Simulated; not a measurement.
# Charge state −1 of V_Li (site 1) in Li5SbO5 (C2/m)

Aim: the structure, spin and electronic states of V_Li (site 1) in Li5SbO5 (C2/m) with charge −1. The model is a cell of 88 host atoms with 1 Li taken out.

Program: an electronic-structure code. Level of theory: plane-wave PAW DFT, PBEsol; relaxation and single points of a defect supercell at fixed charge in a uniform background. Results are calculated unless marked as measured.

## 1. The starting structure

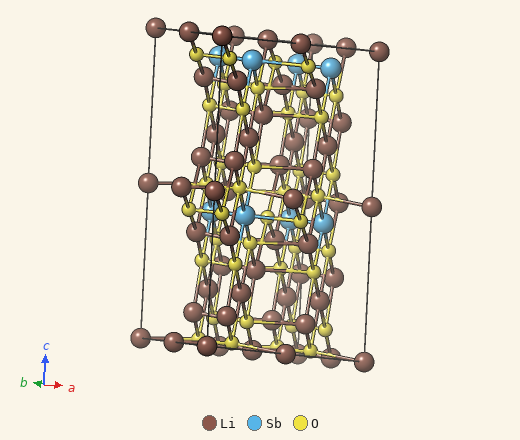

The cell as given, slightly off an axis (lithium brown, antimony blue, oxygen yellow). Bonds to atoms that aren't drawn are left out. Some periodic images of atoms are drawn too.

The cell holds 87 atoms: 39 Li, 8 Sb and 40 O. Cell: a = 10.478 Å, b = 10.478 Å, c = 11.601 Å, α = 107.4°, β = 107.4°, γ = 45.2°. It derives from Li5SbO5 (space group C2/m). Nearest the centre at fractional (0.656, 0.656, 0.570): O73 at 2.00 Å, O66 at 2.05 Å, O44 at 2.05 Å, O86 at 2.07 Å, O84 at 2.22 Å, Li25 at 2.62 Å, Li47 at 2.62 Å, Li60 at 2.67 Å. The cell carries charge −1.

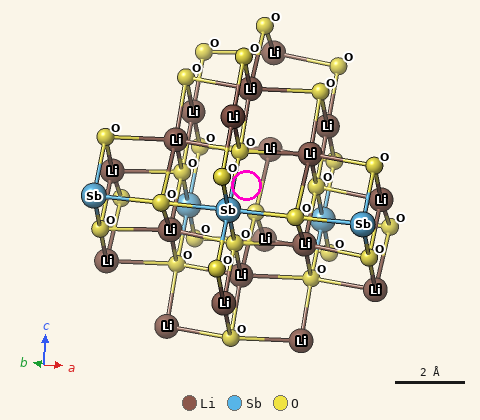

The atoms within 5 Å of the centre. A ring marks the centre wherever it is empty.

Structure file:

```xyz
87
Lattice="9.6725 -4.0286 -0.0043 9.6725 4.0286 -0.0043 -3.7619 0.0000 10.9737" Properties=species:S:1:pos:R:3 pbc="T T T"
Li    1.5529    0.0000    3.6041
Li   -0.9405    0.0000    2.7434
Li    5.0423    0.0000    4.7159
Li    2.7493    0.0000    0.7667
Li    6.2387    0.0000    1.8784
Sb    0.0000    0.0000    0.0000
O    -0.1504    0.0000    4.5302
O     4.8363    0.0000   -0.0021
O     6.8633    0.0000    3.7355
O     0.9282    0.0000    1.7471
O     7.9420    0.0000    0.9524
Li   -0.3281    0.0000    9.0909
Li   -2.8214    0.0000    8.2302
Li    3.1614    0.0000   10.2027
Li    0.8683    0.0000    6.2535
Li    4.3578    0.0000    7.3653
Sb   -1.8809    0.0000    5.4868
O    -2.0313    0.0000   10.0170
O     2.9553    0.0000    5.4847
O     4.9824    0.0000    9.2223
O    -0.9527    0.0000    7.2339
O     6.0611    0.0000    6.4392
Li    6.3891    2.0143    3.6020
Li    3.8958    2.0143    2.7413
Li    9.8786    2.0143    4.7137
Li    7.5855    2.0143    0.7645
Li   11.0750    2.0143    1.8763
Sb    4.8363    2.0143   -0.0021
O     4.6858    2.0143    4.5281
O     9.6725    2.0143   -0.0043
O    11.6996    2.0143    3.7333
O     5.7645    2.0143    1.7450
O    12.7783    2.0143    0.9502
Li    4.5082    2.0143    9.0888
Li    2.0149    2.0143    8.2281
Li    7.9977    2.0143   10.2006
Li    5.7046    2.0143    6.2514
Li    9.1941    2.0143    7.3631
Sb    2.9553    2.0143    5.4847
O     2.8049    2.0143   10.0149
O     7.7916    2.0143    5.4826
O     9.8187    2.0143    9.2202
O     3.8836    2.0143    7.2318
O    10.8974    2.0143    6.4371
Li    6.3891   -2.0143    3.6020
Li    3.8958   -2.0143    2.7413
Li    9.8786   -2.0143    4.7137
Li    7.5855   -2.0143    0.7645
Li   11.0750   -2.0143    1.8763
Sb    4.8363   -2.0143   -0.0021
O     4.6858   -2.0143    4.5281
O     9.6725   -2.0143   -0.0043
O    11.6996   -2.0143    3.7333
O     5.7645   -2.0143    1.7450
O    12.7783   -2.0143    0.9502
Li    4.5082   -2.0143    9.0888
Li    2.0149   -2.0143    8.2281
Li    7.9977   -2.0143   10.2006
Li    5.7046   -2.0143    6.2514
Li    9.1941   -2.0143    7.3631
Sb    2.9553   -2.0143    5.4847
O     2.8049   -2.0143   10.0149
O     7.7916   -2.0143    5.4826
O     9.8187   -2.0143    9.2202
O     3.8836   -2.0143    7.2318
O    10.8974   -2.0143    6.4371
Li   11.2254    0.0000    3.5999
Li    8.7321    0.0000    2.7391
Li   14.7149    0.0000    4.7116
Li   12.4218    0.0000    0.7624
Li   15.9112    0.0000    1.8742
Sb    9.6725    0.0000   -0.0043
O     9.5221    0.0000    4.5259
O    14.5088    0.0000   -0.0064
O    16.5359    0.0000    3.7312
O    10.6008    0.0000    1.7428
O    17.6145    0.0000    0.9481
Li    9.3445    0.0000    9.0867
Li    6.8511    0.0000    8.2260
Li   12.8339    0.0000   10.1984
Li   14.0303    0.0000    7.3610
Sb    7.7916    0.0000    5.4826
O     7.6412    0.0000   10.0127
O    12.6279    0.0000    5.4804
O    14.6549    0.0000    9.2180
O     8.7198    0.0000    7.2296
O    15.7336    0.0000    6.4349
```

Known beforehand: the electronic dielectric constant, (3.28, 3.42, 3.24), and the static one, principal values (10.17, 11.71, 14.19), from a response run on this crystal (DFPT, PBEsol) at that run's own cell.

The cell's shortest repeat is 8.1 Å.

## 2. Relaxation, PBEsol

Random displacements of about 0.05 Å break the site symmetry at the start, so that the relaxation can reach a distorted minimum if there is one. Forces are taken at one point at (¼, ¼, ¼). The cell holds 1 electron more than the neutral one, with a uniform background that keeps it neutral on the whole.

Contents of qm1.relax/input.yaml:

```yaml
crystal:
  lattice:
    - [4.83626049, -2.01428815, -0.002135]
    - [4.83626049, 2.01428815, -0.002135]
    - [-1.88092547, 0.0, 5.48682516]
  atoms:
    - { symbol: Li, position: [0.28832333, 0.28832333, 0.65709259] }
    - { symbol: Li, position: [0.0, 0.0, 0.5] }
    - { symbol: Li, position: [0.6885477, 0.6885477, 0.86002782] }
    - { symbol: Li, position: [0.3114523, 0.3114523, 0.13997218] }
    - { symbol: Li, position: [0.71167667, 0.71167667, 0.34290741] }
    - { symbol: Sb, position: [0.0, 0.0, 0.0] }
    - { symbol: O, position: [0.14502679, 0.14502679, 0.82576217] }
    - { symbol: O, position: [0.5, 0.5, 0.0] }
    - { symbol: O, position: [0.84208943, 0.84208943, 0.68146151] }
    - { symbol: O, position: [0.15791057, 0.15791057, 0.31853849] }
    - { symbol: O, position: [0.85497321, 0.85497321, 0.17423783] }
  supercell: [2, 2, 2]
  defects: [{ vacancy: 80 }]
total_charge: -1
basis:
  ecutwfc: 420
  xc_grid: 2
hamiltonian:
  xc: pbesol
kpoints:
  mp_grid: { grid: [1, 1, 1], shift: [0.25, 0.25, 0.25] }
scf:
  occupations: { method: fixed }
  max_iter: 80
output:
  forces: true
  charged_corrections:
    epsilon: [3.28, 3.42, 3.24]
    static_epsilon: [[14.06, 0.0, 0.71], [0.0, 11.71, 0.0], [0.71, 0.0, 10.3]]
relax:
  f_tol: 0.02
  max_steps: 80
  random_displacement: { amplitude: 0.05, seed: 3415 }
checkpoint:
  write: "../qm1.relax.run"
  compress: false
  write_wavefunctions: true
  write_every: 100000
```

Started as:

```
> dft run input.yaml --threads 4 --pin off --max-ram 7536MiB --backend cpu --events-out ev --progress --plain --runs-dir out
```

Numbers of over 12 decimals in the logs are rounded to 6 here.

The log of the run:

```text
[... repeated set-up lines and file paths are left out, and long positions are rounded to six places ...]
Engine: dft, aarch64-unknown-linux-gnu
Pseudopotentials: kind: paw
Pseudopotential: Li, paw, valence charge 3, recommended cutoff 420 eV (normal), Li.paw
Pseudopotential: Sb, paw, valence charge 15, recommended cutoff 420 eV (normal), Sb.paw
Pseudopotential: O, paw, valence charge 6, recommended cutoff 420 eV (normal), O.paw
Functional definition: PBEsol
  exchange = pbesol_x
  correlation = pbesol_c
Crystal: 87 atoms, lattice volume = 855.080 Å³
Basis set: ecut = 420 eV, 16739 PW (Γ), exchange–correlation on 144×144×160 points (8 copies of the dense FFT grid, shifted against one another)
Bands: 326, of which v1, the nominal top of the filled ones, is band 239 counted from 1 (238 counted from 0)
Symmetry: 1 space group operations
k-points: 1
Non-local potential: Li, projectors of the file, l = 0: 3, l = 1: 2, l = 2: 1
Non-local potential: Sb, projectors of the file, l = 0: 2, l = 1: 2, l = 2: 2, l = 3: 2
Non-local potential: O, projectors of the file, l = 0: 2, l = 1: 2, l = 2: 1
PAW form: soft (Blöchl's): semilocal exchange-correlation on the pseudo side does not see the compensation charge
PAW frozen core: Sb, regenerated for the run's functional, and the local potential with it (the file was generated under x = pbe(κ = 0.804, μ = 0.219515), c = pbe(β = 0.066725))
PAW frozen core: O, regenerated for the run's functional, and the local potential with it (the file was generated under x = pbe(κ = 0.804, μ = 0.219515), c = pbe(β = 0.066725))
PAW one-centre angular grid: Li, 110 points (default); XC on 64 Gauss nodes
PAW one-centre angular grid: Sb, 590 points (default); XC on 64 Gauss nodes
PAW one-centre angular grid: O, 110 points (default); XC on 64 Gauss nodes
Initial density: superposition of atomic densities (neutral atoms scaled as one to the charged cell's electrons: chi_scale 0, normalization atom), corrected by the library's trained network
Initial wavefunctions: pseudopotential atomic-orbital guess
Functional: x = pbesol(κ = 0.804, μ = 0.123457), c = pbesol(β = 0.046)
SCF iter   1: F=—  HF=-81671.344191 eV  |F-HF|=—  |Δ(HF+E_count)|=         —  Δρ=1.63e-2  dr2=1.75e0  ethr=1.77e-3  ⟨swp⟩=5.0  Hψ=1017  notcnv=0  defer=84
preconditioner: auto → Resta (q_TF=auto, 2.476 Å⁻¹)  ε∞=3.2  [insulator: Δε(μ)=2.694 eV  Ē_g=15.204 eV  n_scr=210 (ndim 8)  ℏωp=22.7 eV  f_vac=0.091  ε∞_Penn≈3.2]
SCF iter   2: F=—  HF=-81670.806589 eV  |F-HF|=—  |Δ(HF+E_count)|=   5.38e-1  Δρ=3.21e-3  dr2=7.05e-2  ethr=3.67e-4  ⟨swp⟩=2.0  Hψ=450  notcnv=0  defer=85
SCF iter   3: F=—  HF=-81670.787859 eV  |F-HF|=—  |Δ(HF+E_count)|=   1.87e-2  Δρ=1.43e-3  dr2=1.89e-2  ethr=1.48e-5  ⟨swp⟩=2.0  Hψ=445  notcnv=0  defer=85
SCF iter   4: F=—  HF=-81670.783897 eV  |F-HF|=—  |Δ(HF+E_count)|=   3.96e-3  Δρ=3.90e-4  dr2=1.86e-3  ethr=3.96e-6  ⟨swp⟩=2.0  Hψ=440  notcnv=0  defer=85
SCF iter   5: F=—  HF=-81670.783694 eV  |F-HF|=—  |Δ(HF+E_count)|=   2.02e-4  Δρ=3.64e-4  dr2=1.06e-3  ethr=3.89e-7  ⟨swp⟩=2.0  Hψ=404  notcnv=0  defer=85
SCF iter   6: F=—  HF=-81670.783586 eV  |F-HF|=—  |Δ(HF+E_count)|=   1.08e-4  Δρ=8.08e-5  dr2=7.76e-5  ethr=2.23e-7  ⟨swp⟩=2.0  Hψ=401  notcnv=0  defer=85
SCF iter   7: F=—  HF=-81670.783667 eV  |F-HF|=—  |Δ(HF+E_count)|=   8.13e-5  Δρ=6.42e-5  dr2=3.10e-5  ethr=1.62e-8  ⟨swp⟩=2.0  Hψ=399  notcnv=0  defer=85
SCF iter   8: F=-81670.783673 eV  HF=-81670.783670 eV  |F-HF|=2.80e-6  |Δ(HF+E_count)|=   2.58e-6  Δρ=1.73e-5  dr2=2.85e-6  ethr=2.09e-9  ⟨swp⟩=3.0  Hψ=968  notcnv=0
SCF 1 converged in 8 iterations: F = -81670.783673 eV  dr2 = 2.85e-6
  greatest PAW one-centre occupation: 1.000 electrons in one spin orbital (limit 2), on the Li atom at site 14 (counted from 0), in its partial waves of l = 0
relax step   1: F+E_penalty+E_count = -81670.78367272 eV  Δ(F+E_penalty+E_count) = +0.000e0 eV  max|allowed force component| = 3.753e0 eV/Å  Δτ_max = 0.0000 Å  (8 SCF iters, dr2 threshold 1.00e-5 eV, accepted)
[... the SCF cycles and remarks between the steps are left out from here to the last step ...]
relax step   2: F+E_penalty+E_count = -81672.31651567 eV  Δ(F+E_penalty+E_count) = -1.533e0 eV  max|allowed force component| = 6.851e-1 eV/Å  Δτ_max = 0.1171 Å  (6 SCF iters, dr2 threshold 1.00e-4 eV, accepted)
relax step   3: F+E_penalty+E_count = -81672.68081874 eV  Δ(F+E_penalty+E_count) = -3.643e-1 eV  max|allowed force component| = 1.643e-1 eV/Å  Δτ_max = 0.2000 Å  (7 SCF iters, dr2 threshold 2.93e-5 eV, accepted)
relax step   4: F+E_penalty+E_count = -81672.71246450 eV  Δ(F+E_penalty+E_count) = -3.165e-2 eV  max|allowed force component| = 5.716e-2 eV/Å  Δτ_max = 0.1049 Å  (7 SCF iters, dr2 threshold 1.69e-6 eV, accepted)
relax step   5: F+E_penalty+E_count = -81672.72189496 eV  Δ(F+E_penalty+E_count) = -9.430e-3 eV  max|allowed force component| = 1.961e-2 eV/Å  Δτ_max = 0.1407 Å  (9 SCF iters, accepted)
relax step   6: F+E_penalty+E_count = -81672.70116972 eV  Δ(F+E_penalty+E_count) = +2.073e-2 eV  max|allowed force component| = 1.601e-1 eV/Å  Δτ_max = 0.1952 Å  (9 SCF iters, rejected (line search))
relax step   7: F+E_penalty+E_count = -81672.72330214 eV  Δ(F+E_penalty+E_count) = -1.407e-3 eV  max|allowed force component| = 1.680e-2 eV/Å  Δτ_max = 0.0318 Å  (9 SCF iters, accepted)
relax step   8: F+E_penalty+E_count = -81672.72343055 eV  Δ(F+E_penalty+E_count) = -1.284e-4 eV  max|allowed force component| = 2.006e-2 eV/Å  Δτ_max = 0.0528 Å  (8 SCF iters, accepted)
SCF iter   1: F=—  HF=-81672.725068 eV  |F-HF|=—  |Δ(HF+E_count)|=         —  Δρ=7.18e-4  dr2=2.15e-3  ethr=4.17e-6  ⟨swp⟩=4.0  Hψ=563  notcnv=0  defer=85
SCF iter   2: F=—  HF=-81672.724863 eV  |F-HF|=—  |Δ(HF+E_count)|=   2.06e-4  Δρ=3.78e-4  dr2=6.78e-4  ethr=4.49e-7  ⟨swp⟩=1.0  Hψ=334  notcnv=0  defer=83
SCF iter   3: F=—  HF=-81672.724867 eV  |F-HF|=—  |Δ(HF+E_count)|=   4.65e-6  Δρ=2.03e-4  dr2=2.97e-4  ethr=1.42e-7  ⟨swp⟩=2.0  Hψ=402  notcnv=0  defer=83
SCF iter   4: F=—  HF=-81672.724791 eV  |F-HF|=—  |Δ(HF+E_count)|=   7.66e-5  Δρ=3.24e-5  dr2=5.87e-6  ethr=6.22e-8  ⟨swp⟩=2.0  Hψ=401  notcnv=0  defer=83
SCF iter   5: F=—  HF=-81672.724226 eV  |F-HF|=—  |Δ(HF+E_count)|=   5.65e-4  Δρ=1.49e-5  dr2=1.39e-6  ethr=1.23e-9  ⟨swp⟩=2.0  Hψ=482  notcnv=0  defer=83
SCF iter   6: F=—  HF=-81672.724226 eV  |F-HF|=—  |Δ(HF+E_count)|=   2.84e-7  Δρ=5.60e-6  dr2=2.20e-7  ethr=2.91e-10  ⟨swp⟩=2.0  Hψ=401  notcnv=0  defer=83
SCF iter   7: F=-81672.724227 eV  HF=-81672.724226 eV  |F-HF|=1.51e-8  |Δ(HF+E_count)|=   7.14e-8  Δρ=1.74e-6  dr2=2.50e-8  ethr=2.09e-11  ⟨swp⟩=3.0  Hψ=798  notcnv=0
SCF 9 converged in 7 iterations: F = -81672.724227 eV  dr2 = 2.50e-8
relax step   9: F+E_penalty+E_count = -81672.72422651 eV  Δ(F+E_penalty+E_count) = -7.960e-4 eV  max|allowed force component| = 7.968e-3 eV/Å  Δτ_max = 0.0139 Å  (7 SCF iters, accepted)
NSCF: frozen V_eff on 1 k-points
the band table was solved once a step of the walk had ended and its energy, with any forces and stress, was formed, with the checks that follow a solve (1517 applications of the Hamiltonian). They found nothing against the state; [...]
SCF converged after 7 iterations
Free energy (F): -81672.724227 eV
Harris-Foulkes:  -81672.724226 eV  (|F-HF|=1.51e-8)
Internal energy: -81672.724227 eV  (E = F + TS)
E sigma→0 (E₀):  -81672.724227 eV
Fermi energy:    5.014702 eV
--- Per-component energies (eV) ---
  E_band       = -5047.788746
  E_kinetic    = 9619.472713
  E_local      = -36232.765258  (includes V_loc(G=0)·N_el)
  E_nonlocal   = 3636.502538
  E_hartree    = 14509.256362
  E_xc         = -4476.884052
  E_vxc        = -5117.704810  (∫ρ·V_xc dr)
  E_paw        = -42938.910379  (= ΣΔE_a)
  E_vpaw       = -5971.897259  (= ΣTr[D̂ρ^β])
  E_aug_tail   = 0.098538  (compensation charges beyond the density's cutoff)
  E_ewald      = -25793.561061
  E_core_change = 4.066372  (= ΣΔE_core)
  E_smearing   = -0.000000  (= −TS)
  E_closure    = -0.000000  (closes the sum)
  E_deformation_potential = -16.289231  (in the stress; not in F)
  Σ components = -81672.724227   (vs F -81672.724227, Δ=0.00e0)
--- Forces (eV/Å), atoms counted from 1 ---
  atom   1  Li     0.00000819    -0.00079815     0.00146811
  atom   2  Li    -0.00100278     0.00038457    -0.00112089
  [... 22 atoms left out ...]
  atom  25  Li     0.00213467     0.00020420     0.00121654
  [... 12 atoms left out ...]
  atom  38  Li     0.00286382     0.00163274    -0.00016654
  [... 5 atoms left out ...]
  atom  44  O     -0.00199929     0.00145329     0.00155615
  [... 2 atoms left out ...]
  atom  47  Li     0.00050189    -0.00131527     0.00149613
  [... 12 atoms left out ...]
  atom  60  Li     0.00130779    -0.00141209    -0.00028249
  [... 5 atoms left out ...]
  atom  66  O     -0.00180130     0.00014041    -0.00078931
  atom  67  Li     0.00047638     0.00168150     0.00206155
  [... 5 atoms left out ...]
  atom  73  O      0.00135252     0.00150853    -0.00118102
  [... 10 atoms left out ...]
  atom  84  O      0.00085272    -0.00109498    -0.00003778
  [... 1 atom left out ...]
  atom  86  O     -0.00075704     0.00056199    -0.00076713
  [... 1 atom left out ...]
  max |Σ_I F_I| component: 1.23e-5 eV/Å
--- Charged-cell corrections in eV (Makov–Payne, q = -1.000 e, ε = [[14.060, 0.000, 0.710], [0.000, 11.710, 0.000], [0.710, 0.000, 10.300]]) ---
  F (periodic)     = -81672.724227  (uncorrected; the corrections below are reported, never added to it)
  E_corr1          = +0.174125  (monopole, q²α_M/2ε̄L, of the cell on which ε is isotropic)
  F Makov-Payne    = -81672.550101  (F + E_corr1; no measured alignment; for a localised charge, not one spread in a band: unchecked)
  no potential alignment in this run, which stands beside a crystal: run the host's input off dft write-host-input, and read the two finished runs by dft place-levels (neither reads a slab, a wire or a sheet, whose cell leaves a vacuum)
--- Band table (eV) ---
  k-point 0: bands = ["-37.5837", "-37.5814", "-37.5393", "-37.5308", [... 318 left out ...] "17.1025", "17.1495", "17.2482", "17.3850"]
--- Relaxed structure (9 steps of the walk, 8 accepted, 0 SCFs on fresh bases) ---
  F+E_penalty+E_count = -81672.72422651 eV   max|allowed force component| = 7.968e-3 eV/Å
  atoms:
    - { symbol: Li, position: [0.145454, 0.147328, 0.334035] }
    - { symbol: Li, position: [-0.006332, 0.007109, 0.251594] }
    [... 22 atoms left out ...]
    - { symbol: Li, position: [0.356935, 0.834935, 0.435119] }
    [... 12 atoms left out ...]
    - { symbol: Li, position: [0.369938, 0.851213, 0.671421] }
    [... 5 atoms left out ...]
    - { symbol: O, position: [0.409274, 0.950481, 0.588572] }
    [... 2 atoms left out ...]
    - { symbol: Li, position: [0.838336, 0.356504, 0.437008] }
    [... 12 atoms left out ...]
    - { symbol: Li, position: [0.837766, 0.375484, 0.665545] }
    [... 5 atoms left out ...]
    - { symbol: O, position: [0.950167, 0.408939, 0.589099] }
    - { symbol: Li, position: [0.642216, 0.640961, 0.332023] }
    [... 5 atoms left out ...]
    - { symbol: O, position: [0.572074, 0.564197, 0.406952] }
    [... 10 atoms left out ...]
    - { symbol: O, position: [0.760647, 0.761293, 0.508917] }
    [... 1 atom left out ...]
    - { symbol: O, position: [0.560626, 0.584751, 0.663826] }
    [... 1 atom left out ...]
```

The job ended after 2.3 min (4 threads of Arm Neoverse V1, shared host; peak memory 1.9 GiB).

Step by step:

```
step  energy less that of the first step (eV)  largest force component (eV/Å)
   1                                   0.0000                          3.7531
   2                                  -1.5328                          0.6851
   3                                  -1.8971                          0.1643
   4                                  -1.9288                          0.0572
   5                                  -1.9382                          0.0196
   6                                  -1.9175                          0.1601
   7                                  -1.9396                          0.0168
   8                                  -1.9398                          0.0201
   9                                  -1.9406                          0.0080
```

Relaxation step 6 was tried and not accepted.

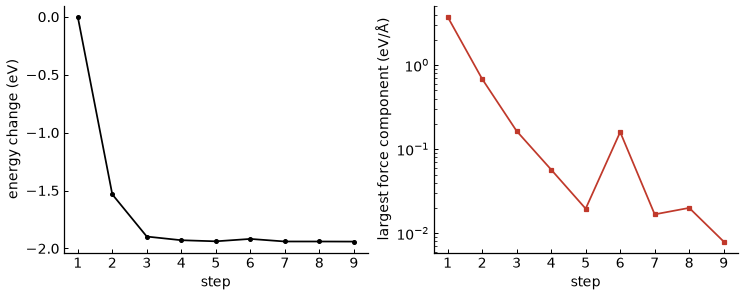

Energy and largest force along the relaxation.

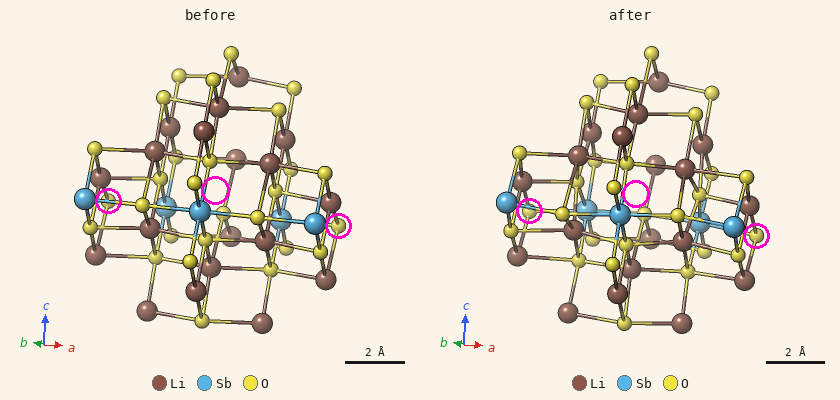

Before and after: the atoms that start within 5 Å of the centre. O19, which moves most, is ringed if it is among them. A ring with no atom in it marks the empty centre.

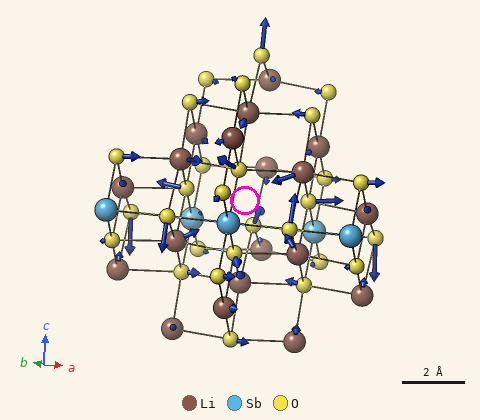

Displacements in the relaxation from the typed sites near the centre, exaggerated, the mean shift taken out; the longest in the cell stands for 0.25 Å. A ring marks the centre wherever it is empty.

The atoms that moved most (Å, from the sites as typed, ahead of the random displacement, the mean shift of all atoms taken out):

```
atom      dx      dy      dz  length
 O19   0.084  -0.004  -0.231   0.246
 O84   0.179  -0.002   0.099   0.204
 O74   0.004   0.000   0.196   0.196
 O41  -0.032   0.003  -0.188   0.191
 O63   0.034  -0.004   0.186   0.189
 O30   0.002   0.003   0.183   0.183
 O52  -0.021  -0.001  -0.179   0.180
  O8  -0.002   0.004  -0.179   0.179
```

The largest force component ends at 0.0080 eV/Å, within the tolerance of 0.02 eV/Å. The energy fell by 1.94 eV, counted from the randomly displaced start.

Neighbours of the ideal centre at the end:

```
atom  distance (Å)
 O73         2.090
 O86         2.216
 O66         2.225
 O44         2.226
 O84         2.363
Li60         2.507
Li47         2.508
Li25         2.514
Li38         2.564
```

(Part 1 of 2 ends here.)

[Logs are printed without paths, hosts, clocks, repeated set-up lines and the standing remarks that a program may print on its own settings, such as how far it seeks lower states.]

[Hosts, paths, dates, database ids (printed as entryN), source tags and the programs' standing remarks are cut or masked in the printed files.]

[A defect's name tells the site on which it was built; relaxed atoms can leave that site.]

[For some hosts the program warned that the k-mesh of the response run may be too coarse for force constants and the static dielectric constant; such warnings are not shown here.]
